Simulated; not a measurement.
# Screening in CsSn2Br5 (I4/mcm)

Wanted: ε∞ of CsSn2Br5 (I4/mcm) from perturbation theory, a sum over states and the RPA step of G0W0, with cost.

Calculated with an electronic-structure code; linear response on LDA, plane waves, PAW.

## (1) Starting point

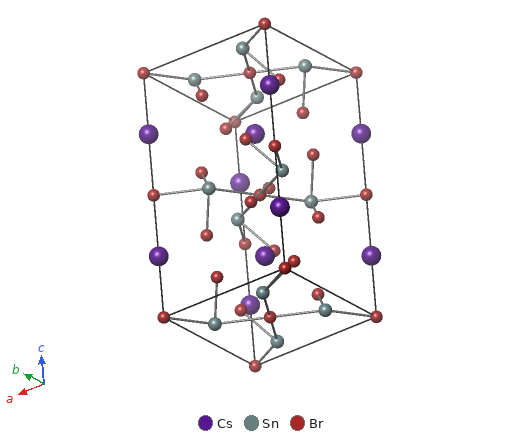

The starting structure, seen from a free direction (caesium purple, tin teal, bromine red). This picture shows the conventional cell, with its axes. Some periodic images of atoms are drawn too.

Coordinates:

```cif
data_structure
_symmetry_space_group_name_H-M 'P 1'
_symmetry_Int_Tables_number 1
_cell_length_a 9.7134
_cell_length_b 9.7134
_cell_length_c 9.7134
_cell_angle_alpha 128.217
_cell_angle_beta 128.217
_cell_angle_gamma 76.273
_cell_volume 549.78
loop_
_atom_site_label
_atom_site_type_symbol
_atom_site_fract_x
_atom_site_fract_y
_atom_site_fract_z
_atom_site_occupancy
Cs1 Cs 0.75000 0.75000 0.00000 1
Cs2 Cs 0.25000 0.25000 0.00000 1
Sn3 Sn 0.81910 0.31910 0.13820 1
Sn4 Sn 0.31910 0.18090 0.50000 1
Sn5 Sn 0.18090 0.68090 0.86180 1
Sn6 Sn 0.68090 0.81910 0.50000 1
Br7 Br 0.50000 0.50000 0.00000 1
Br8 Br 0.00000 0.00000 0.00000 1
Br9 Br 0.78860 0.28860 0.82040 1
Br10 Br 0.28860 0.46820 0.50000 1
Br11 Br 0.46820 0.96820 0.17960 1
Br12 Br 0.96820 0.78860 0.50000 1
Br13 Br 0.71140 0.53180 0.50000 1
Br14 Br 0.21140 0.71140 0.17960 1
Br15 Br 0.03180 0.21140 0.50000 1
Br16 Br 0.53180 0.03180 0.82040 1
```

The cell and positions come from the Crystallography Open Database and are kept as given unless a step says otherwise. Spin-orbit coupling is left out unless a step names it. The default PAW set here is soft_2. Its files were made with PBE.

## (2) Response to a homogeneous field

The response to a uniform field gives ε∞, a yardstick for the screening that GW builds on its mesh.

This step: dielectric response by perturbation theory, LDA, plane waves, PAW.

Input file input.yaml:

```yaml
crystal:
  lattice:
    - [-4.2415, 4.2415, 7.64]
    - [4.2415, -4.2415, 7.64]
    - [4.2415, 4.2415, -7.64]
  atoms:
    - { symbol: Cs, position: [0.75, 0.75, 0.0] }
    - { symbol: Cs, position: [0.25, 0.25, 0.0] }
    - { symbol: Sn, position: [0.8191, 0.3191, 0.1382] }
    - { symbol: Sn, position: [0.3191, 0.1809, 0.5] }
    - { symbol: Sn, position: [0.1809, 0.6809, 0.8618] }
    - { symbol: Sn, position: [0.6809, 0.8191, 0.5] }
    - { symbol: Br, position: [0.5, 0.5, 0.0] }
    - { symbol: Br, position: [0.0, 0.0, 0.0] }
    - { symbol: Br, position: [0.7886, 0.2886, 0.8204] }
    - { symbol: Br, position: [0.2886, 0.4682, 0.5] }
    - { symbol: Br, position: [0.4682, 0.9682, 0.1796] }
    - { symbol: Br, position: [0.9682, 0.7886, 0.5] }
    - { symbol: Br, position: [0.7114, 0.5318, 0.5] }
    - { symbol: Br, position: [0.2114, 0.7114, 0.1796] }
    - { symbol: Br, position: [0.0318, 0.2114, 0.5] }
    - { symbol: Br, position: [0.5318, 0.0318, 0.8204] }
kpoints:
  mp_grid: { grid: [4, 4, 4] }
hamiltonian:
  xc: lda
scf:
  occupations: { method: fixed }
dielectric: {}
```

The run is started by

```bash
> dft run input.yaml --threads 3 --pin off --max-ram 92160MiB --backend cuda --events-out ev --progress --plain --runs-dir out --devices 1 --max-vram 13GiB  # rebuilt from the run's record
```

Numbers of over 12 decimals in the logs are rounded to 6 here.

Log:

```text
GPUs: using 1 of 1 available (devices: 1).
Engine: dft, x86_64-unknown-linux-gnu
Pseudopotentials: kind: paw
Pseudopotential: Cs, paw, valence charge 9, recommended cutoff 420 eV (normal), Cs.paw
Pseudopotential: Sn, paw, valence charge 14, recommended cutoff 420 eV (normal), Sn.paw
Pseudopotential: Br, paw, valence charge 7, recommended cutoff 420 eV (normal), Br.paw
Functional definition: SPW92
  exchange = slater_x
  correlation = pw_c
device memory: the entry about to start is reckoned to put 6.1 GiB on a device that reports 36.6 GiB free (of which the cap on the GPU budget leaves the run 13.0 GiB)
GPU FFT provider: cuFFT
GPU libraries: cuBLAS 13.8.2, cuFFT 12.4.0, cuSOLVER 12.3.4
Crystal: 16 atoms, lattice volume = 549.784 Å³
Basis set: ecut = 420 eV, 10805 PW (Γ), exchange–correlation on 144×144×144 points (8 copies of the dense FFT grid, shifted against one another)
Bands: 88, of which v1, the nominal top of the filled ones, is band 72 counted from 1 (71 counted from 0)
Symmetry: 16 space group operations
k-points: 24 of 64 (irreducible under 2 space group operations, time reversal used)
Non-local potential: Cs, projectors of the file, l = 0: 3, l = 1: 2, l = 2: 2, l = 3: 2
Non-local potential: Sn, projectors of the file, l = 0: 2, l = 1: 2, l = 2: 2, l = 3: 2
Non-local potential: Br, projectors of the file, l = 0: 2, l = 1: 2, l = 2: 2
PAW form: soft (Blöchl's): semilocal exchange-correlation on the pseudo side does not see the compensation charge
PAW frozen core: Cs, regenerated for the run's functional, and the local potential with it (the file was generated under x = pbe(κ = 0.804, μ = 0.219515), c = pbe(β = 0.066725))
PAW frozen core: Sn, regenerated for the run's functional, and the local potential with it (the file was generated under x = pbe(κ = 0.804, μ = 0.219515), c = pbe(β = 0.066725))
PAW frozen core: Br, regenerated for the run's functional, and the local potential with it (the file was generated under x = pbe(κ = 0.804, μ = 0.219515), c = pbe(β = 0.066725))
PAW one-centre angular grid: Cs, 194 points (default); XC on 64 Gauss nodes
PAW one-centre angular grid: Sn, 590 points (default); XC on 64 Gauss nodes
PAW one-centre angular grid: Br, 110 points (default); XC on 64 Gauss nodes
Initial density: superposition of atomic densities (neutral atoms: chi_scale 0, normalization atom), corrected by the library's trained network
Initial wavefunctions: pseudopotential atomic-orbital guess
GPU buffer pool allocated for 373248 grid points (all kernels)
GPU transforms: local potential and band sums: pruned to the plane-wave sphere, on 72×72×72
Functional: x = slater, c = lda
SCF iter   1: F=—  HF=-61482.897090 eV  |F-HF|=—  |Δ(HF+E_count)|=         —  Δρ=4.26e-3  dr2=6.40e-2  ethr=1.77e-3  ⟨swp⟩=5.8  Hψ=7383  notcnv=0  defer=318
preconditioner: auto → Resta (q_TF=auto, 2.182 Å⁻¹)  ε∞=3.8  [insulator: Δε(μ)=2.208 eV  Ē_g=9.510 eV  n_scr=88 (ndim 8)  ℏωp=15.8 eV  f_vac=0.054  ε∞_Penn≈3.8]
SCF iter   2: F=—  HF=-61482.884674 eV  |F-HF|=—  |Δ(HF+E_count)|=   1.24e-2  Δρ=2.16e-3  dr2=1.89e-2  ethr=4.45e-5  ⟨swp⟩=2.0  Hψ=4105  notcnv=0  defer=335
SCF iter   3: F=—  HF=-61482.880356 eV  |F-HF|=—  |Δ(HF+E_count)|=   4.32e-3  Δρ=3.27e-4  dr2=8.52e-4  ethr=1.31e-5  ⟨swp⟩=2.3  Hψ=2762  notcnv=0  defer=336
SCF iter   4: F=—  HF=-61482.880335 eV  |F-HF|=—  |Δ(HF+E_count)|=   2.10e-5  Δρ=9.16e-5  dr2=8.33e-5  ethr=5.92e-7  ⟨swp⟩=2.0  Hψ=2860  notcnv=0  defer=335
SCF iter   5: F=—  HF=-61482.880241 eV  |F-HF|=—  |Δ(HF+E_count)|=   9.44e-5  Δρ=2.50e-5  dr2=6.35e-6  ethr=5.78e-8  ⟨swp⟩=2.1  Hψ=2893  notcnv=0  defer=301
SCF iter   6: F=—  HF=-61482.880728 eV  |F-HF|=—  |Δ(HF+E_count)|=   4.88e-4  Δρ=6.67e-6  dr2=3.90e-7  ethr=4.41e-9  ⟨swp⟩=2.0  Hψ=3505  notcnv=0  defer=255
SCF iter   7: F=—  HF=-61482.880728 eV  |F-HF|=—  |Δ(HF+E_count)|=   2.86e-8  Δρ=2.13e-6  dr2=4.19e-8  ethr=2.71e-10  ⟨swp⟩=2.0  Hψ=3455  notcnv=0  defer=255
SCF iter   8: F=—  HF=-61482.880728 eV  |F-HF|=—  |Δ(HF+E_count)|=   8.01e-9  Δρ=5.27e-7  dr2=2.32e-9  ethr=2.91e-11  ⟨swp⟩=2.0  Hψ=3589  notcnv=0  defer=255
SCF iter   9: F=—  HF=-61482.880728 eV  |F-HF|=—  |Δ(HF+E_count)|=  1.38e-10  Δρ=1.40e-7  dr2=1.69e-10  ethr=1.61e-12  ⟨swp⟩=2.0  Hψ=3589  notcnv=0  defer=255
SCF iter  10: F=-61482.880728 eV  HF=-61482.880728 eV  |F-HF|=0.00e0  |Δ(HF+E_count)|=  5.82e-11  Δρ=3.78e-8  dr2=1.74e-11  ethr=1.00e-12  ⟨swp⟩=16.8  Hψ=11835  notcnv=0
SCF 1 converged in 10 iterations: F = -61482.880728 eV  dr2 = 1.74e-11
  greatest PAW one-centre occupation: 0.993 electrons in one spin orbital (limit 2), on the Sn atom at site 4 (counted from 0), in its partial waves of l = 2
the response reads at least the filled bands of the reference SCF and the lowest empty band at each k-point, and that SCF's band table does not vouch for those bands. The notice of the band table in this run's record says why
device memory: the entry about to start is reckoned to put 1.5 GiB on a device that reports 34.6 GiB free (of which the cap on the GPU budget leaves the run 12.7 GiB)
NSCF: frozen V_eff on 1 k-points
device memory: the entry about to start is reckoned to put 1.5 GiB on a device that reports 34.6 GiB free (of which the cap on the GPU budget leaves the run 12.7 GiB)
NSCF: frozen V_eff on 1 k-points
device memory: the entry about to start is reckoned to put 0.1 GiB (of the 0.5 GiB reckoned in all, the device holds 0.4 GiB already) on a device that reports 34.6 GiB free (of which the cap on the GPU budget leaves the run 12.7 GiB)
device memory: the entry about to start is reckoned to put 7.9 GiB (of the 8.3 GiB reckoned in all, the device holds 0.4 GiB already) on a device that reports 34.5 GiB free (of which the cap on the GPU budget leaves the run 12.6 GiB)
DFPT response loops at Γ: preconditioner auto → Resta (q_TF=auto, 2.182 Å⁻¹)  ε∞=5.2 (no band partly filled); β = 1.00, the filter's whole step (`scf.mixing.beta` (0.50) is not read by the response loops at its default; to damp them type it under 1.00, their step now; it binds the ground state too); Broyden in place of MSR1
── the response to a field inside a basis, on 6×6×6 k-points: an SCF that follows is theirs, and a resumed run solves both again ──
device memory: the entry about to start is reckoned to put 2.0 GiB on a device that reports 32.9 GiB free (of which the cap on the GPU budget leaves the run 12.6 GiB)
GPU FFT provider: cuFFT
GPU libraries: cuBLAS 13.8.2, cuFFT 12.4.0, cuSOLVER 12.3.4
Bands: 73, of which v1, the nominal top of the filled ones, is band 72 counted from 1 (71 counted from 0)
k-points: 28 of 216
Initial density: handed on by an earlier stage of this run
Initial wavefunctions: pseudopotential atomic-orbital guess (no wavefunctions were taken with the density)
GPU buffer pool allocated for 373248 grid points (all kernels)
GPU transforms: band sums: pruned to the plane-wave sphere, on 72×72×72
Eigensolver: Dense (28 Hₖ)
SCF iter   1: F=—  HF=-61482.492117 eV  |F-HF|=—  |Δ(HF+E_count)|=         —  Δρ=2.24e-4  dr2=1.40e-4  ethr=1.00e-1
preconditioner: auto → Resta (q_TF=auto, 2.182 Å⁻¹)  ε∞=5.3  [insulator: Δε(μ)=2.250 eV  Ē_g=7.634 eV  n_scr=88 (ndim 8)  ℏωp=15.8 eV  f_vac=0.048  ε∞_Penn≈5.3]
SCF iter   2: F=—  HF=-61482.492098 eV  |F-HF|=—  |Δ(HF+E_count)|=   1.92e-5  Δρ=1.18e-4  dr2=4.45e-5  ethr=9.75e-8
SCF iter   3: F=—  HF=-61482.492097 eV  |F-HF|=—  |Δ(HF+E_count)|=   9.11e-7  Δρ=1.76e-5  dr2=2.30e-6  ethr=3.09e-8
SCF iter   4: F=—  HF=-61482.492097 eV  |F-HF|=—  |Δ(HF+E_count)|=   3.38e-9  Δρ=4.11e-6  dr2=1.68e-7  ethr=1.59e-9
SCF iter   5: F=-61482.492097 eV  HF=-61482.492097 eV  |F-HF|=2.76e-9  |Δ(HF+E_count)|=   3.97e-8  Δρ=1.09e-6  dr2=1.28e-8  ethr=1.16e-10
SCF 1 converged in 5 iterations: F = -61482.492097 eV  dr2 = 1.28e-8
  greatest PAW one-centre occupation: 0.993 electrons in one spin orbital (limit 2), on the Sn atom at site 3 (counted from 0), in its partial waves of l = 2
device memory: the entry about to start is reckoned to put 0.1 GiB (of the 0.6 GiB reckoned in all, the device holds 0.5 GiB already) on a device that reports 32.2 GiB free (of which the cap on the GPU budget leaves the run 12.2 GiB)
device memory: the entry about to start is reckoned to put 10.7 GiB (of the 10.9 GiB reckoned in all, the device holds 0.1 GiB already) on a device that reports 31.9 GiB free (of which the cap on the GPU budget leaves the run 11.7 GiB)
DFPT response loops at Γ: mixed as the last ones told, above
SCF converged after 10 iterations
Free energy (F): -61482.880728 eV
Harris-Foulkes:  -61482.880728 eV  (|F-HF|=0.00e0)
Internal energy: -61482.880728 eV  (E = F + TS)
E sigma→0 (E₀):  -61482.880728 eV
Fermi energy:    3.276280 eV
--- Per-component energies (eV) ---
  E_band       = -915.636336
  E_kinetic    = 2362.420628
  E_local      = -8744.116772  (includes V_loc(G=0)·N_el)
  E_nonlocal   = 668.025359
  E_hartree    = 4026.825012
  E_xc         = -4474.843571
  E_vxc        = -1695.905946  (∫ρ·V_xc dr)
  E_paw        = -47375.197666  (= ΣΔE_a)
  E_vpaw       = -1559.709519  (= ΣTr[D̂ρ^β])
  E_aug_tail   = -0.000006  (compensation charges beyond the density's cutoff)
  E_ewald      = -7950.299530
  E_core_change = 4.305818  (= ΣΔE_core)
  E_smearing   = -0.000000  (= −TS)
  E_closure    = 0.000000  (closes the sum)
  Σ components = -61482.880728   (vs F -61482.880728, Δ=0.00e0)
--- Band table (eV; the first three rows and the last of 24) ---
  k-point 0: bands = [... 68 lower, 2.6326, 2.7205, 3.0023, 3.0023, 5.5343, 6.1721, 6.6751, 6.8148, ... 12 higher]
  k-point 1: bands = [... 68 lower, 2.6841, 2.8937, 2.9389, 3.1525, 5.8425, 6.4509, 6.7889, 6.8806, ... 12 higher]
  k-point 2: bands = [... 68 lower, 2.9174, 2.9661, 3.0595, 3.2067, 5.8613, 5.8613, 6.7964, 6.8724, ... 12 higher]
  k-point 23: bands = [... 68 lower, 2.7649, 2.9204, 3.0500, 3.0500, 5.5212, 5.9573, 6.2022, 6.8456, ... 12 higher]
--- Dielectric response (ions clamped): 3 representative field directions + reference, inside a basis on a mesh of 216 k-points (Σ response iterations 18) ---
  ε∞ (high-frequency dielectric tensor):
        5.295515    -0.000000     0.000000
       -0.000000     5.295515    -0.000000
        0.000000    -0.000000     3.850205
  Born effective charges Z* (e; rows j = field, columns β = displacement):
    site 0:
         1.22501    0.00000    0.00000
        -0.00000    1.22501   -0.00000
        -0.00000   -0.00000    1.79424
    site 1:
         1.22501    0.00000    0.00000
        -0.00000    1.22501   -0.00000
        -0.00000   -0.00000    1.79424
    site 2:
         3.84014   -0.23831   -0.00000
        -0.23831    3.84014   -0.00000
        -0.00000   -0.00000    1.96886
    site 3:
         3.84014    0.23831    0.00000
         0.23831    3.84014   -0.00000
        -0.00000   -0.00000    1.96886
    site 4:
         3.84014   -0.23831    0.00000
        -0.23831    3.84014   -0.00000
        -0.00000   -0.00000    1.96886
    site 5:
         3.84014    0.23831    0.00000
         0.23831    3.84014   -0.00000
        -0.00000   -0.00000    1.96886
    site 6:
        -2.90685    0.34253    0.00000
        -0.34253   -2.90685   -0.00000
        -0.00000   -0.00000   -0.51589
    site 7:
        -2.90685   -0.34253    0.00000
         0.34253   -2.90685   -0.00000
        -0.00000   -0.00000   -0.51589
    site 8:
        -1.49961   -0.18369    0.31954
        -0.18369   -1.49961    0.31954
         0.18765    0.18765   -1.30402
    site 9:
        -1.49961    0.18369   -0.31954
         0.18369   -1.49961    0.31954
        -0.18765    0.18765   -1.30402
    site 10:
        -1.49961   -0.18369   -0.31954
        -0.18369   -1.49961   -0.31954
        -0.18765   -0.18765   -1.30402
    site 11:
        -1.49961    0.18369    0.31954
         0.18369   -1.49961   -0.31954
         0.18765   -0.18765   -1.30402
    site 12:
        -1.49961    0.18369   -0.31954
         0.18369   -1.49961    0.31954
        -0.18765    0.18765   -1.30402
    site 13:
        -1.49961   -0.18369    0.31954
        -0.18369   -1.49961    0.31954
         0.18765    0.18765   -1.30402
    site 14:
        -1.49961    0.18369    0.31954
         0.18369   -1.49961   -0.31954
         0.18765   -0.18765   -1.30402
    site 15:
        -1.49961   -0.18369   -0.31954
        -0.18369   -1.49961   -0.31954
        -0.18765   -0.18765   -1.30402
  Z* charge neutrality: 4.971e-2 e pre-enforcement
  solved inside a basis spanned on kpoints, on 6×6×6 k-points, taken by the longest dipole's decay: ε∞ is read to err by 3.5e-2, Z* by 9.1e-2 e (field_mesh: kpoints solves on kpoints); Z* is corrected for what the basis lacks
```

Wall time 2.1 min (1 × NVIDIA H100 80GB HBM3 (shared by 6 runs) with 3 threads of AMD EPYC 7R13 (Zen 3), shared host); peak memory 5.7 GiB.

The column dr2 measures how far the density is from self-consistency, as an energy; F and HF (Harris–Foulkes) agree once it is small.

Numbers from this step:

```yaml
stated_error_of_eps_infinity: 0.035
```

One over ε∞ averages 0.21, somewhat under the quarter of exact exchange in PBE0.

High-frequency dielectric tensor:

```
5.30 0.00 0.00
0.00 5.30 0.00
0.00 0.00 3.85
```

Born effective charge (e), principal values of the symmetric part by kind of site:

```csv
atom,atoms with these values,low,middle,high,mean
Cs1,2,1.23,1.23,1.79,1.41
Sn3,4,1.97,3.60,4.08,3.22
Br7,2,-2.91,-2.91,-0.52,-2.11
Br9,8,-1.90,-1.32,-1.09,-1.43
```

In full for Cs1:

```
1.23 0.00 0.00
0.00 1.23 0.00
0.00 0.00 1.79
```

## (3) Independent-particle spectrum

The independent-particle spectrum shows where the oscillator strength lies, before excitons and local fields.

This step: independent-particle optics on LDA, plane waves, PAW.

input.yaml: that of step 2 with these lines changed.

```diff
@@ -28,2 +28,4 @@
   occupations: { method: fixed }
-dielectric: {}
+  n_extra_bands: 376
+output:
+  optics: { e_range: [0, 25], de: 0.1, sigma: 0.2 }
```

Log:

```text
[...]
GPUs: using 1 of 1 available (devices: 1).
[...]
GPU FFT provider: cuFFT
GPU libraries: cuBLAS 13.8.2, cuFFT 12.4.0, cuSOLVER 12.3.4
Crystal: 16 atoms, lattice volume = 549.784 Å³
Basis set: ecut = 420 eV, 10805 PW (Γ)
Bands: 448, of which v1, the nominal top of the filled ones, is band 72 counted from 1 (71 counted from 0)
Symmetry: 16 space group operations
[...]
k-points: 13 of 64
[...]
GPU buffer pool allocated for 373248 grid points (all kernels)
[...]
SCF iter   1: F=—  HF=-61482.909879 eV  |F-HF|=—  |Δ(HF+E_count)|=         —  Δρ=4.15e-3  dr2=6.15e-2  ethr=1.77e-3  ⟨swp⟩=4.9  Hψ=19990  notcnv=0  defer=4857
[...]
SCF iter  11: F=-61482.880738 eV  HF=-61482.880738 eV  |F-HF|=0.00e0  |Δ(HF+E_count)|=  6.55e-11  Δρ=1.31e-8  dr2=7.07e-13  ethr=1.00e-12  ⟨swp⟩=18.4  Hψ=74776  notcnv=0
SCF 1 converged in 11 iterations: F = -61482.880738 eV  dr2 = 7.07e-13
[...]
Optics k sum: 0 of 13 k-points
Optics k sum: 1 of 13 k-points
[...]
Optics k sum: 13 of 13 k-points
[...]
SCF converged after 11 iterations
Free energy (F): -61482.880738 eV
[...]
Internal energy: -61482.880738 eV  (E = F + TS)
E sigma→0 (E₀):  -61482.880738 eV
Fermi energy:    3.276281 eV
[...]
--- Band table (eV; the first three rows and the last of 13) ---
  k-point 0: bands = [... 68 lower, 2.6326, 2.7205, 3.0023, 3.0023, 5.5343, 6.1721, 6.6751, 6.8148, ... 372 higher]
  k-point 1: bands = [... 68 lower, 2.6841, 2.8937, 2.9389, 3.1525, 5.8425, 6.4509, 6.7889, 6.8806, ... 372 higher]
  k-point 2: bands = [... 68 lower, 2.9174, 2.9661, 3.0595, 3.2067, 5.8613, 5.8613, 6.7964, 6.8724, ... 372 higher]
  k-point 12: bands = [... 68 lower, 2.7649, 2.9204, 3.0500, 3.0500, 5.5212, 5.9573, 6.2022, 6.8456, ... 372 higher]
```

Run time: 2.4 min. Hardware: 1 × NVIDIA H100 80GB HBM3 (shared by 6 runs) with 3 threads; peak memory 3 GiB; 3 min of CPU time.

Numbers from this step:

```
ε∞ without local fields (xx, yy, zz)                                   : 5.914, 5.914, 5.304
electrons in the f-sum (xx, yy, zz)                                    : 137.8, 137.8, 137.9
bands in the explicit sum (the static value is completed to all bands) : 448
```

The sum gives ε∞ = 5.91 and 5.30 without local fields.

Independent particles, no local fields, Gaussian width 0.2 eV. The ε₂ by photon energy; read off at these points:

```csv
photon energy (eV),xx=yy,zz
2.0,5.0e-4,0
3.0,3.12,0.331
4.0,9.91,4.91
4.6,9.21,10.6
5.0,5.89,8.89
6.0,3.06,4.19
7.0,2.53,3.35
7.8,3.85,3.15
8.0,3.61,2.93
9.0,3.32,3.83
10.0,2.72,3.69
11.0,2.43,2.07
12.0,1.48,1.33
13.0,2.36,2.28
13.4,2.76,2.16
14.0,2.02,1.78
15.0,0.992,0.920
16.0,0.847,0.824
17.0,0.682,0.676
18.0,0.521,0.564
19.0,0.401,0.424
20.0,0.393,0.377
21.0,0.270,0.269
22.0,0.218,0.220
23.0,0.287,0.282
24.0,0.354,0.356
25.0,0.364,0.339
```

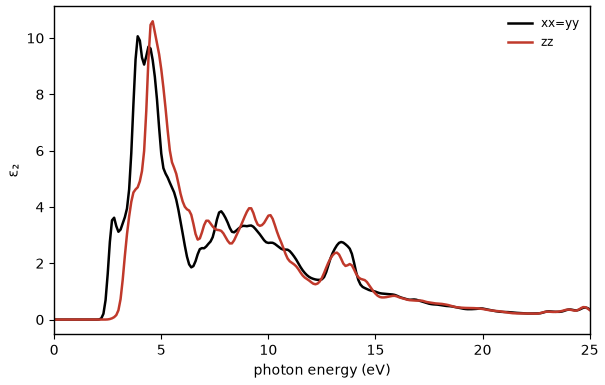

ε₂, plotted against photon energy.

The loss function has structure finer than the step of the table below, so its rows give means over 1 eV, whole bins alone (the curve runs from 0 to 25 eV). Peaks (eV: height): xx=yy 6.3: 0.488, 12.1: 0.678, 19.0: 2.20; zz 12.1: 0.782, 18.8: 2.10.

Independent particles, no local fields, Gaussian width 0.2 eV. Loss function against photon energy; means over each step:

```csv
photon energy (eV),xx=yy,zz
1,0,0
2,0.00196,1.1e-5
3,0.0381,0.0105
4,0.0704,0.0497
5,0.160,0.116
6,0.336,0.230
7,0.261,0.278
8,0.252,0.293
9,0.287,0.250
10,0.358,0.287
11,0.429,0.434
12,0.632,0.687
13,0.405,0.452
14,0.437,0.541
15,0.875,0.873
16,1.15,1.24
17,1.50,1.50
18,1.91,1.77
19,2.11,2.02
20,1.85,1.94
21,1.52,1.59
22,0.942,0.907
23,0.720,0.708
24,0.778,0.786
```

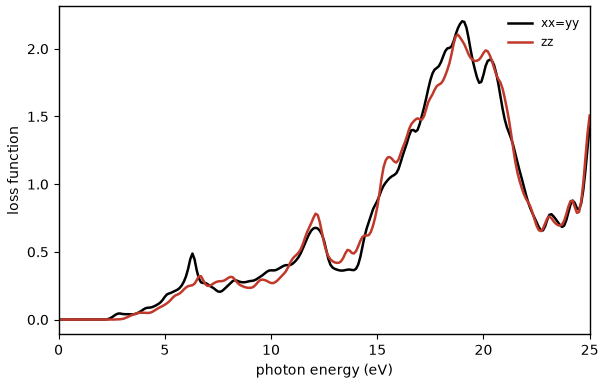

Loss function, plotted against photon energy.

(Continued in part 2 of 2.)

[Paths, hosts, dates, memory and timing lines, banners, echoed tables and standing remarks are left out of the program output.]

[Logs are printed without paths, hosts, clocks, repeated set-up lines and the standing remarks that a program may print on its own settings, such as how far it seeks lower states.]

[Runs of the session that timed out or met a known fault of the program may be left out.]

[Cells called generated may have been cut or substituted from an entry of the Crystallography Open Database or the Materials Project.]

[Hosts, paths, dates, database ids (printed as entryN), source tags and the programs' standing remarks are cut or masked in the printed files.]
